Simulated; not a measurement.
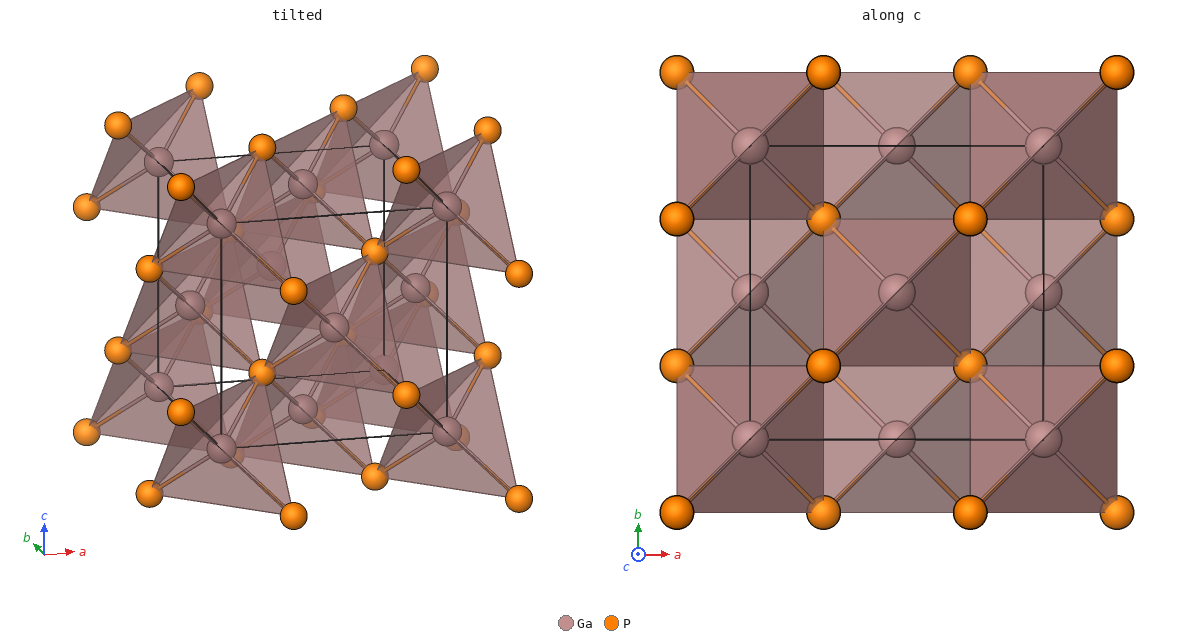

We look at a polyhedral model of the crystal slightly off an axis and along the c axis. The conventional unit cell is drawn as a box. Some neighbours outside the box are added.

GaP, space group F-43m (No. 216), a = 5.39 Å, b = 5.39 Å, c = 5.39 Å, α = 90.00°, β = 90.00°, γ = 90.00°.

Electronic-structure method: unnamed code, DFT LDA, scalar-relativistic, plane waves, PAW. Parameters: plane waves to 420 eV, k-points about 0.25 Å⁻¹ apart, Gaussian smearing of 0.01 eV, no spin polarisation.

What is the electronic character?

A semiconductor at this level, with a gap of 1.38 eV.

Under what pressure is the structure?

The computed pressure is 0.0 GPa, close to zero.

Provenance: a structure listed in the Materials Project. Earlier steps of the study may have refined or changed the cell and positions. An electronic-structure calculation with the program was run on it.

The run behind this (2 atoms in its input) took 2.8 s of wall time on 4 threads of Intel Xeon at 2.7 GHz, with a peak memory of 0.34 GiB. The host was shared, so the time is rough. The program was a development build.
